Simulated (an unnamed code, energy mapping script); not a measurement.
**Spin model of GdCuN2 from collinear orders**

How strongly do the moments of GdCuN2 couple under PBEsol+U (4.8/4.8 eV, AMF)? The plan is to run several orders and fit a Heisenberg model.

Calculated with the unnamed code; PBEsol with U = 4.8 eV on Cu d and U = 4.8 eV on Gd f, around mean field, atomic projectors, atomic projectors, double counting around the mean field; plane waves, collinear spin, no spin–orbit coupling.

### Step 1. Set-up

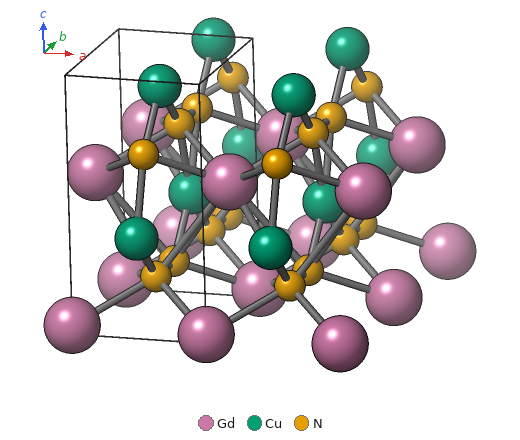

Start, viewed slightly off an axis; gadolinium pink, copper teal, nitrogen orange. 2×2×1 cells are drawn. This picture shows the conventional cell, with its axes. Some periodic images of atoms are drawn too.

This cell was built for the study (invented: TbFeC2 (Amm2) with Cu for Fe, Gd for Tb, N for C), not taken from an experiment; the compound need not form in this structure.

The cell was relaxed beforehand in the unnamed code under PBE with U = 6 eV on Cu d and U = 6 eV on Gd f, ortho-atomic projectors, from parallel moments.

The U corrects the self-interaction that lets semilocal functionals spread d and f electrons too far. Its value here is typed, not computed. Double counting around the mean field suits weakly correlated, itinerant shells better than the localised limit. Settings are also changed on purpose: atomic projectors, double counting around the mean field.

### Step 2. One set of occupation matrices for all orders

A corrected shell can settle in several orbital fillings. One parallel run, with an occupation width a fifth wider than the orders use, therefore is to supply the occupation matrices. All orders start from them.

File input.yaml:

```yaml
crystal:
  lattice:
    - [3.607706668, 0.0, 0.0]
    - [0.0, 2.136366784, 3.442770583]
    - [0.0, -2.136366784, 3.442770583]
  atoms:
    - { symbol: Gd, position: [0.0, 0.034717703, 0.034717703], spin: 7.0 }
    - { symbol: Cu, position: [0.5, 0.38722167, 0.38722167] }
    - { symbol: "N", position: [0.5, 0.513846251, 0.849214286] }
    - { symbol: "N", position: [0.5, 0.849214286, 0.513846251] }
magnetization:
  spin_polarized: true
kpoints:
  mp_grid: { grid: [10, 10, 10] }
hamiltonian:
  xc: pbesol
  hubbard:
    sites:
      - { species: Cu, l: d, u_eff: 4.8 }
      - { species: Gd, l: f, u_eff: 4.8 }
    double_counting: amf
    projectors: atomic
scf:
  occupations: { method: fermi_dirac, width: 0.06 }
output:
  eigenvalues: true
```

Run with:

```sh
$ dft run input.yaml --threads 4 --pin off --max-ram 8192MiB --backend cpu --events-out ev --progress --plain --runs-dir out
```

Numbers of over 12 decimals in the logs are rounded to 6 here.

The program printed:

```text
Engine: dft, aarch64-unknown-linux-gnu
Pseudopotentials: kind: paw
Pseudopotential: Gd, paw, valence charge 18, recommended cutoff 420 eV (normal), Gd.paw
Pseudopotential: Cu, paw, valence charge 19, recommended cutoff 420 eV (normal), Cu.paw
Pseudopotential: N, paw, valence charge 5, recommended cutoff 420 eV (normal), N.paw
Functional definition: PBEsol
  exchange = pbesol_x
  correlation = pbesol_c
Crystal: 4 atoms, lattice volume = 53.070 Å³
Basis set: ecut = 420 eV, 1025 PW (Γ)
Bands: 33, of which v1, the nominal top of the filled ones, is band 24 counted from 1 (23 counted from 0)
Symmetry: 4 space group operations
Space group: Amm2 (ITA 38), of the structure as read, at distance tolerance 3.8e-5 Å
Magnetic group: BNS 38.187 (UNI 285), of the structure as read, at distance tolerance 3.8e-5 Å
k-points: 186 of 1000 (time reversal used)
Non-local potential: Gd, projectors of the file, l = 0: 3, l = 1: 2, l = 2: 2, l = 3: 3
Non-local potential: Cu, projectors of the file, l = 0: 3, l = 1: 2, l = 2: 3, l = 3: 1
Non-local potential: N, projectors of the file, l = 0: 2, l = 1: 2, l = 2: 1
PAW form: soft (Blöchl's): semilocal exchange-correlation on the pseudo side does not see the compensation charge
PAW frozen core: Gd, regenerated for the run's functional, and the local potential with it (the file was generated under x = pbe(κ = 0.804, μ = 0.219515), c = pbe(β = 0.066725))
PAW frozen core: Cu, regenerated for the run's functional, and the local potential with it (the file was generated under x = pbe(κ = 0.804, μ = 0.219515), c = pbe(β = 0.066725))
PAW frozen core: N, regenerated for the run's functional, and the local potential with it (the file was generated under x = pbe(κ = 0.804, μ = 0.219515), c = pbe(β = 0.066725))
PAW one-centre angular grid: Gd, 590 points (default); XC on 64 Gauss nodes
PAW one-centre angular grid: Cu, 590 points (default); XC on 64 Gauss nodes
PAW one-centre angular grid: N, 110 points (default); XC on 64 Gauss nodes
Initial density: superposition of atomic densities (chi_scale 0.1, normalization cell, long waves kept (reshape's long-wave potential 0.00 eV rms))
Starting moments: Σ|m| = 7 μB on 1 of 4 sites
Initial wavefunctions: pseudopotential atomic-orbital guess
Functional: x = pbesol(κ = 0.804, μ = 0.123457), c = pbesol(β = 0.046)
SCF iter   1: F=—  HF=-16596.645372 eV  |F-HF|=—  |Δ(HF+E_count)|=         —  Δρ=8.20e-1 (↑5.13e-1 ↓8.20e-1)  dr2=9.10e2  dr2_m=2.65e1  M=1.014 μB ∫|m|=1.193 μB  β_m=0.30  ethr=3.10e-3  ⟨swp⟩=5.8  Hψ=42353  notcnv=0
preconditioner: auto → Kerker (q_TF=auto, 2.674 Å⁻¹)  [metal: Δε(μ)=0.001 eV  Ē_g=10.664 eV  σ=0.060 eV  W_gap=0.01  n_scr=20 (ndim 8)  ℏωp=31.0 eV  f_vac=0.000  D(μ)=4.76/eV (n_scr^D=66)]
[...]
iter 24 met the thresholds in force, and the SCF goes on: an eigenvalue changes by 1.18 meV, over its tolerance of 0.50 meV (output.eigenvalues, Limitations)
SCF iter  24: F=-16574.487377 eV  HF=-16574.487377 eV  |F-HF|=3.76e-8  |Δ(HF+E_count)|=   1.15e-8  Δρ=5.09e-6 (↑3.65e-6 ↓5.09e-6)  dr2=3.81e-8  dr2_m=1.18e-9  M=6.963 μB ∫|m|=6.991 μB  β_m=1.00  ethr=1.11e-10  ⟨swp⟩=1.0  Hψ=34226  notcnv=0
Mixer restart at iter 24: flushing history
SCF iter  25: F=-16574.487375 eV  HF=-16574.487377 eV  |F-HF|=1.92e-6  |Δ(HF+E_count)|=   2.33e-7  Δρ=3.57e-5 (↑2.72e-5 ↓3.57e-5)  dr2=1.74e-6  dr2_m=3.88e-8  M=6.963 μB ∫|m|=6.991 μB  β_m=1.00  ethr=8.11e-11  ⟨swp⟩=2.8  Hψ=21522  notcnv=0  κ⁻¹=1.0e0(r=1)
SCF iter  26: F=-16574.487377 eV  HF=-16574.487377 eV  |F-HF|=3.94e-9  |Δ(HF+E_count)|=   2.36e-7  Δρ=2.15e-6 (↑7.08e-7 ↓2.15e-6)  dr2=4.53e-9  dr2_m=3.47e-10  M=6.963 μB ∫|m|=6.991 μB  ethr=8.11e-11  ⟨swp⟩=1.1  Hψ=34827  notcnv=0
SCF 1 converged in 26 iterations: F = -16574.487377 eV  dr2 = 4.53e-9
[...]
SCF converged after 26 iterations
an eigenvalue changed by more than its tolerance at an iteration that met the thresholds in force, so the SCF went on 2 times, its first undamped step at iteration 24: the last check found none over its tolerance
Magnetization: 6.9631 μB (26.9815 up, 20.0185 down)
Absolute magnetization: 6.9923 μB (∫|ρ↑−ρ↓|, with the PAW one-centre terms)
Spin contamination: 0.0658 ħ² per cell (⟨S²⟩ above its minimum at these occupations)
Per-site moments (μB) at R_I (Å): [(6.767598, 1.034700), (0.00699384, 0.827266), (-0.00401222, 0.591087), (-0.00401222, 0.591087)]
Free energy (F): -16574.487377 eV
Harris-Foulkes:  -16574.487377 eV  (|F-HF|=3.94e-9)
Internal energy: -16574.470816 eV  (E = F + TS)
E sigma→0 (E₀):  -16574.479096 eV
Entropy (-TS):   -0.016561 eV (-4.140 meV/atom)
Fermi energy:    14.394279 eV
--- Per-component energies (eV) ---
  E_band       = -361.340290
  E_kinetic    = 957.175605
  E_local      = -7148.477135  (includes V_loc(G=0)·N_el)
  E_nonlocal   = 782.222716
  E_hartree    = 3081.008406
  E_xc         = -437.263710
  E_vxc        = -516.683514  (∫ρ·V_xc dr)
  E_hubbard    = -0.025579  (on-site DFT+U / exact-exchange correction)
  E_vhub       = -0.051165  (the Hubbard potential's part of the band-sum identity)
  E_paw        = -8220.778541  (= ΣΔE_a)
  E_vpaw       = -597.546463  (= ΣTr[D̂ρ^β])
  E_aug_tail   = 0.000446  (compensation charges beyond the density's cutoff)
  E_ewald      = -5589.256595
  E_core_change = 0.923571  (= ΣΔE_core)
  E_smearing   = -0.016561  (= −TS)
  E_closure    = 0.000000  (closes the sum)
  Σ components = -16574.487377   (vs F -16574.487377, Δ=0.00e0)
DFT+U double counting: amf (around mean field; hamiltonian.hubbard.double_counting)
--- Band table (eV; the first three rows and the last of 372) ---
  k-point 0 ↑: bands = [... 20 lower, 10.4324, 10.8214, 10.8672, 11.2428, 11.7416, 12.4284, 13.5356, 13.6353, ... 5 higher]
  k-point 1 ↑: bands = [... 20 lower, 10.4155, 10.8087, 10.8513, 11.1759, 11.6000, 12.4176, 13.6151, 13.8856, ... 5 higher]
  k-point 2 ↑: bands = [... 20 lower, 10.3930, 10.7895, 10.8562, 10.9201, 11.4152, 12.4563, 13.7611, 14.4567, ... 5 higher]
  k-point 185 ↓: bands = [... 20 lower, 14.6426, 15.1992, 15.2979, 15.3098, 15.3204, 15.4512, 15.4950, 15.6741, ... 5 higher]
Occupation matrices written to <dir>
```

It took 71 s on 4 threads of Arm Neoverse V1, shared host; peak memory 0.93 GiB; 4.5 min of CPU time.

Reading the cycles: dr2 is the Hartree energy of the density residual (eV), the measure of convergence; HF is the Harris–Foulkes estimate of the energy, which meets the free energy F at convergence.

Numbers from this step:

| Property | Result |
| --- | --- |
| final state | ferromagnetic |
| electrons in the corrected shells | 7.251, 9.749 e |
| largest moment | 6.768 μB |

### Step 3. Parallel start in cell A (8 atoms)

The parallel order is the zero of energy for this cell and mesh.

File input.yaml:

```yaml
crystal:
  lattice:
    - [0.0, 4.272733568, 0.0]
    - [-3.607706668, 2.136366784, -3.442770583]
    - [-3.607706668, 2.136366784, 3.442770583]
  atoms:
    - { symbol: Gd, position: [0.5, 0.465282297, 0.534717703], spin: 7.0 }
    - { symbol: Gd, position: [0.0, 0.965282297, 0.034717703], spin: 7.0 }
    - { symbol: Cu, position: [0.75, 0.86277833, 0.63722167] }
    - { symbol: Cu, position: [0.25, 0.36277833, 0.13722167] }
    - { symbol: "N", position: [0.582315982, 0.568469732, 0.931530268] }
    - { symbol: "N", position: [0.082315982, 0.068469732, 0.431530269] }
    - { symbol: "N", position: [0.917684018, 0.568469731, 0.931530268] }
    - { symbol: "N", position: [0.417684018, 0.068469732, 0.431530269] }
magnetization:
  spin_polarized: true
kpoints:
  mp_grid: { grid: [10, 10, 10] }
hamiltonian:
  xc: pbesol
  hubbard:
    sites:
      - { species: Cu, l: d, u_eff: 4.8 }
      - { species: Gd, l: f, u_eff: 4.8 }
      - { site: 0, l: f, u_eff: 4.8, starting_ns: [{ spin: up, occupation_matrix: gd1_major }, { spin: down, occupation_matrix: gd1_minor }] }
      - { site: 1, l: f, u_eff: 4.8, starting_ns: [{ spin: up, occupation_matrix: gd1_major }, { spin: down, occupation_matrix: gd1_minor }] }
      - { site: 2, l: d, u_eff: 4.8, starting_ns: [{ spin: up, occupation_matrix: cu2_major }, { spin: down, occupation_matrix: cu2_minor }] }
      - { site: 3, l: d, u_eff: 4.8, starting_ns: [{ spin: up, occupation_matrix: cu2_major }, { spin: down, occupation_matrix: cu2_minor }] }
    double_counting: amf
    projectors: atomic
    occupation_matrices:
      gd1_major:
        matrix:
          - [0.999, 0.0, 0.0, 0.0, 0.0, 0.0, 0.0]
          - [0.0, 0.999, 0.0, 0.0, 0.0, 0.0, 0.0]
          - [0.0, 0.0, 0.999, 0.0, 0.0, 0.0, 0.0]
          - [0.0, 0.0, 0.0, 0.999, 0.0, 0.0, 0.0]
          - [0.0, 0.0, 0.0, 0.0, 0.999, 0.0, 0.0]
          - [0.0, 0.0, 0.0, 0.0, 0.0, 0.999, 0.0]
          - [0.0, 0.0, 0.0, 0.0, 0.0, 0.0, 0.999]
      gd1_minor:
        matrix:
          - [0.029, 0.0, 0.0, 0.002, 0.0, 0.0, 0.0]
          - [0.0, 0.027, 0.0, 0.0, 0.0, -0.001, 0.0]
          - [0.0, 0.0, 0.015, 0.0, 0.0, 0.0, -0.007]
          - [0.002, 0.0, 0.0, 0.011, 0.0, 0.0, 0.0]
          - [0.0, 0.0, 0.0, 0.0, 0.118, 0.0, 0.0]
          - [0.0, -0.001, 0.0, 0.0, 0.0, 0.021, 0.0]
          - [0.0, 0.0, -0.007, 0.0, 0.0, 0.0, 0.034]
      cu2_major:
        matrix:
          - [0.973, 0.0, 0.0, 0.006, 0.0]
          - [0.0, 0.99, 0.0, 0.0, 0.0]
          - [0.0, 0.0, 0.949, 0.0, 0.0]
          - [0.006, 0.0, 0.0, 0.973, 0.0]
          - [0.0, 0.0, 0.0, 0.0, 0.992]
      cu2_minor:
        matrix:
          - [0.972, 0.0, 0.0, 0.007, 0.0]
          - [0.0, 0.988, 0.0, 0.0, 0.0]
          - [0.0, 0.0, 0.951, 0.0, 0.0]
          - [0.007, 0.0, 0.0, 0.972, 0.0]
          - [0.0, 0.0, 0.0, 0.0, 0.99]
scf:
  occupations: { method: fermi_dirac, width: 0.05 }
output:
  eigenvalues: true
```

The program printed:

```text
[...]
Crystal: 8 atoms, lattice volume = 106.139 Å³
Basis set: ecut = 420 eV, 2073 PW (Γ)
Bands: 65, of which v1, the nominal top of the filled ones, is band 47 counted from 1 (46 counted from 0)
Symmetry: 8 space group operations
[...]
k-points: 171 of 1000 (time reversal used)
[...]
Starting moments: Σ|m| = 14 μB on 2 of 8 sites
[...]
SCF iter   1: F=—  HF=-33187.969888 eV  |F-HF|=—  |Δ(HF+E_count)|=         —  Δρ=9.31e-1 (↑4.75e-1 ↓9.31e-1)  dr2=1.78e3  dr2_m=1.39e2  M=1.127 μB ∫|m|=1.384 μB  β_m=0.30  ethr=3.10e-3  ⟨swp⟩=6.0  Hψ=72106  notcnv=0  defer=30
[...]
SCF iter  22: F=-33148.970634 eV  HF=-33148.970634 eV  |F-HF|=1.97e-8  |Δ(HF+E_count)|=   1.75e-9  Δρ=3.12e-6 (↑2.50e-6 ↓3.12e-6)  dr2=4.48e-8  dr2_m=8.11e-10  M=13.927 μB ∫|m|=13.984 μB  ethr=1.06e-10  ⟨swp⟩=12.2  Hψ=82905  notcnv=0
SCF 1 converged in 22 iterations: F = -33148.970634 eV  dr2 = 4.48e-8
[...]
SCF converged after 22 iterations
Magnetization: 13.9270 μB (53.9635 up, 40.0365 down)
Absolute magnetization: 13.9851 μB (∫|ρ↑−ρ↓|, with the PAW one-centre terms)
[...]
Per-site moments (μB) at R_I (Å): [(6.768303, 1.034700), (6.768303, 1.034700), (0.00686024, 0.827266), (0.00686024, 0.827266), (-0.00401315, 0.591087), (-0.00401315, 0.591087), (-0.00401315, 0.591087), (-0.00401315, 0.591087)]
Free energy (F): -33148.970634 eV
[...]
Internal energy: -33148.947993 eV  (E = F + TS)
E sigma→0 (E₀):  -33148.959314 eV
Entropy (-TS):   -0.022641 eV (-2.830 meV/atom)
Fermi energy:    14.400047 eV
[...]
DFT+U double counting: amf (around mean field; hamiltonian.hubbard.double_counting)
--- Specified on-site occupations, and those of the state reported ---
  electrons in the specified blocks: 33.9960 specified, 33.9994 found
  site 0 (l=f) ↓: largest change of an orbital's occupation 0.0011; electrons 0.2550 specified, 0.2541 found; spectral distance 0.0012
[...]
site 1 (l=f) ↑: largest change of an orbital's occupation 0.0010; electrons 6.9930 specified, 6.9965 found; spectral distance 0.0018
[...]
site 2 (l=d) ↓: largest change of an orbital's occupation 0.0004; electrons 4.8730 specified, 4.8725 found; spectral distance 0.0005
[...]
site 2 (l=d) ↑: largest change of an orbital's occupation 0.0003; electrons 4.8770 specified, 4.8767 found; spectral distance 0.0004
[...]
--- Band table (eV; the first three rows and the last of 342) ---
  k-point 0 ↑: bands = [... 43 lower, 10.8212, 10.8675, 11.0593, 11.2423, 11.3167, 11.4814, 11.7412, 12.4272, ... 14 higher]
  k-point 1 ↑: bands = [... 43 lower, 10.8057, 10.8792, 11.0543, 11.2171, 11.2771, 11.4619, 11.6062, 12.5011, ... 14 higher]
  k-point 2 ↑: bands = [... 43 lower, 10.7594, 10.9232, 11.0327, 11.1588, 11.1652, 11.3277, 11.4200, 12.6368, ... 14 higher]
  k-point 170 ↓: bands = [... 43 lower, 15.1843, 15.2648, 15.2648, 15.2910, 15.2910, 15.3038, 15.3038, 15.4077, ... 14 higher]
Occupation matrices written to <dir>
```

The job ended after 3.3 min (4 threads; peak memory 2 GiB; 13 min of CPU time).

Spin moment in the sphere by atom:

| atom | spin moment in the sphere (μB) |
| --- | --- |
| Gd1 | 6.77 |
| Gd2 | 6.77 |
| Cu3 | 0.01 |
| Cu4 | 0.01 |
| N5 | 0.00 |
| N6 | 0.00 |
| N7 | 0.00 |
| N8 | 0.00 |

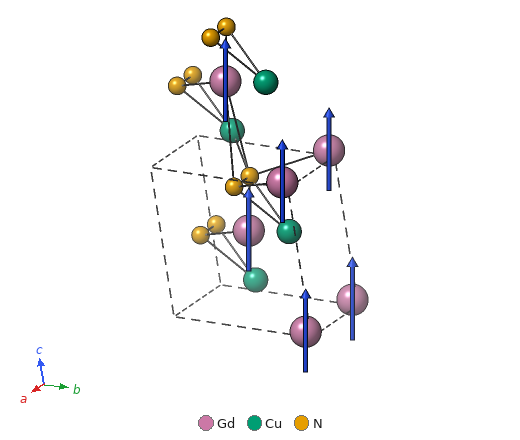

Spin moment in the sphere as arrows, the longest 6.77 μB. Up and down stand for the sign. Arrows give size and sign along the axis of quantisation, drawn up and down the page. Bonds to atoms that aren't drawn are left out. 1×1×2 cells are drawn. Some periodic images of atoms are drawn too.

The run ends ferromagnetic.

### Step 4. Run 2 (compensated +−; cell A, 8 atoms)

This order reverses 2 of the 2 neighbours at 3.61 Å, 4 of the 4 neighbours at 4.05 Å and 0 of the 2 neighbours at 4.27 Å, counted for an average magnetic atom.

input.yaml, as its differences from that of step 3:

```diff
@@ -7,3 +7,3 @@
     - { symbol: Gd, position: [0.5, 0.465282297, 0.534717703], spin: 7.0 }
-    - { symbol: Gd, position: [0.0, 0.965282297, 0.034717703], spin: 7.0 }
+    - { symbol: Gd, position: [0.0, 0.965282297, 0.034717703], spin: -7.0 }
     - { symbol: Cu, position: [0.75, 0.86277833, 0.63722167] }
@@ -25,3 +25,3 @@
       - { site: 0, l: f, u_eff: 4.8, starting_ns: [{ spin: up, occupation_matrix: gd1_major }, { spin: down, occupation_matrix: gd1_minor }] }
-      - { site: 1, l: f, u_eff: 4.8, starting_ns: [{ spin: up, occupation_matrix: gd1_major }, { spin: down, occupation_matrix: gd1_minor }] }
+      - { site: 1, l: f, u_eff: 4.8, starting_ns: [{ spin: up, occupation_matrix: gd1_minor }, { spin: down, occupation_matrix: gd1_major }] }
       - { site: 2, l: d, u_eff: 4.8, starting_ns: [{ spin: up, occupation_matrix: cu2_major }, { spin: down, occupation_matrix: cu2_minor }] }
```

The program printed:

```text
Warning: crystal.symmetry: narrowed to the stabiliser of the occupation matrices — unitary ops 4 → 4, anti-unitary 4 → 0; lowered by the specified shells (site 2, l: d), (site 3, l: d); largest admitted image defect 4.4e-16, smallest excluded 2.0e-3 — at a rounding scale rather than a splitting's, so precision (not physics) most likely lowered the group: (i) a fixed point transcribed at too few decimals — re-emit the block at full precision (to 7 decimals or more, rounded to nearest) from a symmetrised source (a converged report's `n_mat` / `n_mat_spinor`) (of a frozen-density pass: in the run whose state it reads); [rest of the remark cut]
[...]
Crystal: 8 atoms, lattice volume = 106.139 Å³
Basis set: ecut = 420 eV, 2073 PW (Γ)
Bands: 65, of which v1, the nominal top of the filled ones, is band 47 counted from 1 (46 counted from 0)
Symmetry: 4 space group operations
[...]
k-points: 171 of 1000 (time reversal used)
[...]
Starting moments: Σ|m| = 14 μB on 2 of 8 sites
Starting magnetic order: antiferromagnet; a translation exchanges its spin sublattices: spin-degenerate at every k-point
[...]
SCF iter   1: F=—  HF=-33187.963385 eV  |F-HF|=—  |Δ(HF+E_count)|=         —  Δρ=7.40e-1 (↑7.39e-1 ↓7.40e-1)  dr2=1.78e3  dr2_m=1.39e2  M=0.003 μB ∫|m|=0.971 μB  β_m=0.30  ethr=3.10e-3  ⟨swp⟩=5.7  Hψ=70673  notcnv=0  defer=855
[...]
SCF iter  23: F=-33148.981372 eV  HF=-33148.981372 eV  |F-HF|=3.32e-8  |Δ(HF+E_count)|=   1.71e-7  Δρ=3.69e-6 (↑3.69e-6 ↓3.09e-6)  dr2=4.06e-8  dr2_m=1.27e-9  M=0.000 μB ∫|m|=13.967 μB  ethr=1.06e-10  ⟨swp⟩=11.9  Hψ=94723  notcnv=0
SCF 1 converged in 23 iterations: F = -33148.981372 eV  dr2 = 4.06e-8
[...]
SCF converged after 23 iterations
Magnetization: 0.0000 μB (47.0000 up, 47.0000 down)
Absolute magnetization: 13.9747 μB (∫|ρ↑−ρ↓|, with the PAW one-centre terms)
[...]
Per-site moments (μB) at R_I (Å): [(6.767021, 1.034700), (-6.767001, 1.034700), (1.4489097904264972e-7, 0.827266), (1.448909789863707e-7, 0.827266), (4.597515770665971e-7, 0.591087), (4.5975157652627414e-7, 0.591087), (4.5975157704272654e-7, 0.591087), (4.597515770721817e-7, 0.591087)]
Free energy (F): -33148.981372 eV
[...]
Internal energy: -33148.959355 eV  (E = F + TS)
E sigma→0 (E₀):  -33148.970364 eV
Entropy (-TS):   -0.022017 eV (-2.752 meV/atom)
Fermi energy:    14.400397 eV
[...]
DFT+U double counting: amf (around mean field; hamiltonian.hubbard.double_counting)
--- Specified on-site occupations, and those of the state reported ---
  electrons in the specified blocks: 33.9960 specified, 33.9997 found
[...]
--- Band table (eV; the first three rows and the last of 342) ---
  k-point 0 ↑: bands = [... 43 lower, 12.3092, 13.3829, 13.3994, 13.7643, 13.9670, 14.9662, 15.1171, 15.2547, ... 14 higher]
  k-point 1 ↑: bands = [... 43 lower, 12.4197, 13.4353, 13.4710, 13.8416, 13.9332, 14.9470, 15.1256, 15.2582, ... 14 higher]
  k-point 2 ↑: bands = [... 43 lower, 12.6046, 13.5746, 13.6859, 13.8337, 14.0572, 14.8689, 15.1471, 15.2694, ... 14 higher]
  k-point 170 ↓: bands = [... 43 lower, 12.6969, 12.7074, 13.3807, 13.4388, 14.9568, 15.2006, 15.2385, 15.2523, ... 14 higher]
Occupation matrices written to <dir>
```

Wall time 3.5 min (4 threads); peak memory 2.1 GiB; 14 min of CPU time.

Spin moment in the sphere by atom:

| atom | spin moment in the sphere (μB) |
| --- | --- |
| Gd1 | 6.77 |
| Gd2 | -6.77 |
| Cu3 | 0.00 |
| Cu4 | 0.00 |
| N5 | 0.00 |
| N6 | 0.00 |
| N7 | 0.00 |
| N8 | 0.00 |

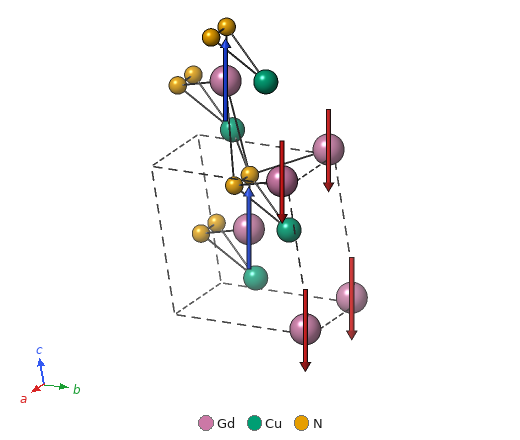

Spin moment in the sphere as arrows, the longest 6.77 μB. Up and down stand for the sign. Arrows give size and sign along the axis of quantisation, drawn up and down the page. The two directions have two colours. Bonds to atoms that aren't drawn are left out. 1×1×2 cells are drawn. Some periodic images of atoms are drawn too.

The run ends antiferromagnetic, 5.52 meV a magnetic atom below the parallel order of its cell, a difference that unlike orbital or electronic states can set, not exchange alone (energies taken at zero occupation width, not the printed F).

(Continued in part 2 of 3.)

[Logs and program files are shortened in this print: banners, set-up blocks, solver, clock and traceback lines can be left out without a mark of their own.]

[Logs are printed without paths, hosts, clocks, repeated set-up lines and the standing remarks that a program may print on its own settings, such as how far it seeks lower states.]

[Hosts, paths, dates, database ids (printed as entryN), source tags and the programs' standing remarks are cut or masked in the printed files.]

[Where a cell is said to come from a database of computed structures, the database is the Materials Project.]
